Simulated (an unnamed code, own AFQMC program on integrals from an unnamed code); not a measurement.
# N2H3 (doublet): AFQMC on the coupled-cluster ladder at scale of all distances = 1.732, cc-pVDZ, part 2 of 2

unnamed code, Gaussian basis, and an in-house AFQMC program on its integrals; all values are calculated; cc-pVDZ, frozen cores.

## 8. CCSD(T) on UHF

in.yaml

```yaml
crystal:
  periodic: [false, false, false]
  atoms:
    - {symbol: N, position_ang: [-0.104400, -0.091941, 1.077340]}
    - {symbol: N, position_ang: [0.059090, 0.212799, -1.213999]}
    - {symbol: H, position_ang: [0.369484, -1.606797, 1.819374]}
    - {symbol: H, position_ang: [0.288471, 1.329286, 2.010286]}
    - {symbol: H, position_ang: [-0.028312, -1.401967, -1.930607]}
basis:
  gaussian: {orbitals: cc-pVDZ}
magnetization: {spin_polarized: true, initial_magnetization: 1}
correlation: {method: ccsd_t, electrons: outside_noble_gas, hamiltonian_folder: ham}
```

On the command line:

```console
$ dft run in.yaml --threads 1 --pin off --events-out ev --progress --plain --max-ram 1382MiB
```

Log:

```text
Functional definition: HF
  name "HF"
  cite "Fock, Z. Phys. 61, 126 (1930) doi:10.1007/BF01340294"
  parent pbe
  exchange = exact_x
  correlation = 0
413 factors; integrals over basis functions are off by at most 1.3e-3 eV
mean field evaluation 1: about -2990.6453 eV, gradient 1.1e1 eV
mean field evaluation 2: about -2990.6944 eV, gradient 1.2e1 eV
mean field evaluation 4: about -2992.3108 eV, gradient 4.7e0 eV
mean field evaluation 8: about -2992.4125 eV, gradient 1.3e0 eV
mean field evaluation 16: about -2999.4601 eV, gradient 5.5e-1 eV
mean field evaluation 32: about -3000.8510 eV, gradient 6.3e-1 eV
mean field evaluation 64: about -2992.3486 eV, gradient 1.3e0 eV
mean field evaluation 96: about -2992.8613 eV, gradient 2.1e0 eV
mean field evaluation 128: about -2998.2461 eV, gradient 1.1e-2 eV
mean field evaluation 160: about -2992.3067 eV, gradient 4.8e0 eV
mean field evaluation 192: about -2998.6996 eV, gradient 1.0e-2 eV
mean field evaluation 224: about -2998.2007 eV, gradient 2.5e-4 eV
mean field evaluation 256: about -2997.8624 eV, gradient 3.2e0 eV
mean field evaluation 288: about -2997.9423 eV, gradient 2.4e-1 eV
mean field evaluation 320: about -2997.9928 eV, gradient 2.4e-1 eV
mean field evaluation 352: about -2997.7637 eV, gradient 2.0e0 eV
mean field evaluation 384: about -2998.0519 eV, gradient 6.3e-1 eV
mean field evaluation 416: about -2987.9393 eV, gradient 1.6e1 eV
mean field evaluation 448: about -2998.6359 eV, gradient 3.4e0 eV
mean field evaluation 480: about -2992.5944 eV, gradient 4.9e0 eV
mean field evaluation 512: about -2997.8514 eV, gradient 5.4e0 eV
mean field evaluation 544: about -2990.5785 eV, gradient 1.3e1 eV
mean field evaluation 576: about -2995.0046 eV, gradient 3.2e-1 eV
mean field evaluation 608: about -2991.7157 eV, gradient 6.8e0 eV
mean field evaluation 640: about -2994.8716 eV, gradient 3.5e0 eV
mean field evaluation 672: about -2995.3682 eV, gradient 4.6e0 eV
mean field evaluation 704: about -2999.3100 eV, gradient 2.5e-4 eV
mean field evaluation 736: about -2998.2007 eV, gradient 2.5e-4 eV
mean field -3000.93522726 eV, -110.2823354947 hartree, gradient 9.9e-7 eV, S^2 3.910339; 16 other end points of the search recorded, 0 dependent functions left out
determinant -3000.93522726 eV, -110.2823354947 hartree, with singles and doubles -3007.56752180 eV, -110.5260678235 hartree
determinant -2999.85206677 eV, -110.2425300811 hartree, with singles and doubles -3006.08345946 eV, -110.4715295387 hartree
determinant -2999.67668921 eV, -110.2360850745 hartree, with singles and doubles -3007.24797904 eV, -110.5143248440 hartree
determinant -2999.47924805 eV, -110.2288292458 hartree, with singles and doubles -3006.86960619 eV, -110.5004198981 hartree
determinant -2999.46798796 eV, -110.2284154451 hartree, with singles and doubles -3006.68428049 eV, -110.4936093041 hartree
determinant -2998.73401946 eV, -110.2014426003 hartree, with singles and doubles -3004.45323595 eV, -110.4116199294 hartree
determinant -2998.69965116 eV, -110.2001795887 hartree, with singles and doubles -3004.38585110 eV, -110.4091435821 hartree
determinant -2998.24610978 eV, -110.1835122501 hartree, with singles and doubles -3006.52219470 eV, -110.4876527612 hartree
determinant -2998.20070510 eV, -110.1818436589 hartree, with singles and doubles -3006.08221292 eV, -110.4714837292 hartree
determinant -2998.20012209 eV, -110.1818222339 hartree, with singles and doubles -3006.07885644 eV, -110.4713603806 hartree
determinant -2998.16568161 eV, -110.1805565694 hartree, with singles and doubles -3004.97484268 eV, -110.4307886233 hartree
determinant -2998.11920235 eV, -110.1788484882 hartree, with singles and doubles -3004.89611066 eV, -110.4278952751 hartree
determinant -2998.07678304 eV, -110.1772896073 hartree, with singles and doubles -3004.61319803 eV, -110.4174984276 hartree
determinant -2997.89104600 eV, -110.1704638971 hartree, with singles and doubles -3005.90046691 eV, -110.4648046865 hartree
determinant -3000.93522726 eV, -110.2823354947 hartree, with singles and doubles -3007.70551609 eV, -110.5311390204 hartree
determinant -2999.67668921 eV, -110.2360850745 hartree, with singles and doubles -3007.52215659 eV, -110.5244006831 hartree
determinant -2999.30995827 eV, -110.2226079611 hartree, with singles and doubles -3007.51130489 eV, -110.5240018902 hartree
determinant -2992.54793570 eV, -109.9741082152 hartree, with singles and doubles -3006.31631725 eV, -110.4800869046 hartree
2 core orbitals not correlated: weight in the atoms' cores, before any rotation towards them, 1.000 or more for the frozen orbitals, at most 0.000 for the correlated occupied ones
reference -3000.93522726 eV, -110.2823354947 hartree; 7, 6 occupied and 34, 35 virtual orbitals, 413 factors
second order -4.75093057 eV of doubles, -0.00000000 eV of singles
cycle   1  -6.77028558 eV  change    3.3e-6 eV  update   4.9e-6
perturbative correction -0.28896625 eV, -0.0106193138 hartree
WARN: the results are in doubt because among natural orbitals full CI differs from the method by -0.096 eV
Total energy: -3007.99447909 eV, -110.5417582147 hartree
In doubt: among natural orbitals full CI differs from the method by -0.096 eV
```

Run time: 11 s. Hardware: 1 thread of Arm Neoverse V1, shared host.

From the report: ⟨S²⟩ of the determinant 3.910 (pure doublet: 0.75); correlation -7.0593 eV; T1 0.082; largest double amplitude 0.15. The determinant is far from a pure spin state, so its energy mixes those of several spin states (harmless only where they are near-degenerate, as at dissociation). Mind the lines of doubt at the end of the log.

This run also writes the integrals to the folder ham.

## 9. Phaseless AFQMC, CISD trial on UHF

It reads the integrals that the CCSD(T) run on this determinant wrote.

On the command line:

```console
$ afqmc ham --method phaseless --trial cisd --walkers 60 --populations 1 --least-time 40 --time-step 0.005 --steps-per-block 50 --equilibration-blocks 40 --max-blocks 300 --target-error 0.00086 --factor-cut 1e-05 --start spin_pure --seed 1681 --release-times 0.24,0.51,0.99,1.62,2.4 --release-step 0.03 --release-every 4 --taylor-order 6
```

Log:

```text
orbitals 41  electrons 7 6  factors 271 of 413
reference energy -110.28233549 Eh
CCSD correlation -0.24880281 Eh in 23 cycles, weight of the determinant in the CISD state 0.6558
energy of the start -110.406876 Eh
 block  time / (1/Eh)  mean weight  energy / Eh
     1     0.250  1.0008  -110.468020
     2     0.500  1.0046  -110.519827
     3     0.750  0.9990  -110.532820
     4     1.000  1.0004  -110.544266
     5     1.250  0.9992  -110.535821
     6     1.500  0.9996  -110.551356
     7     1.750  1.0011  -110.560780
     8     2.000  0.9990  -110.539951
     9     2.250  0.9973  -110.553167
    10     2.500  0.9995  -110.544622
    17     4.250  1.0004  -110.565289
    25     6.250  1.0006  -110.566732
    33     8.250  0.9999  -110.546479
    41    10.250  0.9998  -110.565380
    49    12.250  1.0007  -110.539583
    57    14.250  1.0049  -110.559330
    65    16.250  0.9992  -110.536107
    73    18.250  0.9978  -110.534631
    81    20.250  1.0004  -110.553130
    89    22.250  0.9996  -110.561063
    97    24.250  1.0019  -110.578123
   105    26.250  1.0002  -110.556577
   113    28.250  1.0016  -110.556924
   121    30.250  1.0004  -110.555509
   129    32.250  0.9996  -110.564986
   137    34.250  0.9977  -110.561477
   145    36.250  0.9974  -110.562398
   153    38.250  0.9994  -110.546596
   161    40.250  0.9992  -110.539709
   169    42.250  0.9999  -110.540392
   177    44.250  1.0019  -110.540373
   185    46.250  1.0026  -110.549906
   193    48.250  0.9993  -110.549072
   201    50.250  0.9993  -110.556388
   209    52.250  1.0009  -110.529797
   217    54.250  0.9972  -110.548617
   225    56.250  1.0015  -110.541347
   233    58.250  1.0044  -110.553247
   241    60.250  1.0027  -110.554197
   249    62.250  0.9980  -110.545655
   257    64.250  0.9958  -110.571885
   265    66.250  0.9999  -110.532770
   273    68.250  1.0004  -110.554393
   281    70.250  1.0003  -110.547851
   289    72.250  1.0023  -110.565821
   297    74.250  1.0005  -110.555095
   305    76.250  0.9978  -110.542359
   313    78.250  1.0010  -110.553542
   321    80.250  1.0010  -110.557348
   329    82.250  1.0011  -110.548321
   337    84.250  0.9959  -110.543032
blocks merged  error / Eh  count
     1  0.000806  300
     2  0.000986  150
     4  0.001141  75
     8  0.001125  37
    16  0.001075  18
    32  0.001286  9
released: time / (1/Eh)  energy / Eh  error  mean overlap
  0.24  -110.556205  0.001356  0.9785
  0.51  -110.556859  0.001622  0.9747
  0.99  -110.557780  0.001882  0.9512
  1.62  -110.550952  0.002339  0.9759
  2.40  -110.557692  0.003672  0.9467
energy -110.553886 +/- 0.001125 Eh
```

Hardware: 1 thread of Arm Neoverse V1, shared host.

Energy -3008.3245 ± 0.0306 eV. Caveats: constraint bias not in the error; large difference.

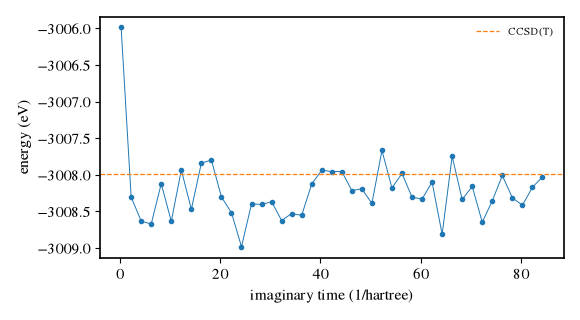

Block energies along the walk.

## 10. All levels side by side

On the UHF determinant, counted from CCSD(T) (a yardstick, not exact):

| level | energy (eV) | from CCSD(T) (meV) | statistical error (meV) |
| --- | --- | --- | --- |
| HF | -3000.9352 | +7059.3 |  |
| MP2 | -3005.6862 | +2308.3 |  |
| CCSD | -3007.7055 | +289.0 |  |
| CCSD(T) | -3007.9945 | 0.0 |  |
| Phaseless AFQMC, CISD trial, step 0.005, 60 walkers | -3008.3245 | -330.0 | 30.6 |

The functionals' totals stand on their own zeros and serve differences with other points: PBE -3011.808 eV; r2SCAN -3013.868 eV; PBE0 -3011.484 eV; B3LYP -3015.340 eV; wB97M-V -3013.393 eV; B2PLYP -3011.872 eV.

## 11. Results

What follows sums up all 2 parts.

| quantity | value |
| --- | --- |
| Phaseless AFQMC, CISD trial on UHF from CCSD(T) | -330.0 ± 30.6 meV |

**Reading.** On UHF the phaseless walk with the CISD trial lies -330.0 meV from CCSD(T), 11 times its error bar. Error bars are statistical and leave out the constraint, the time step and what remains of the start.
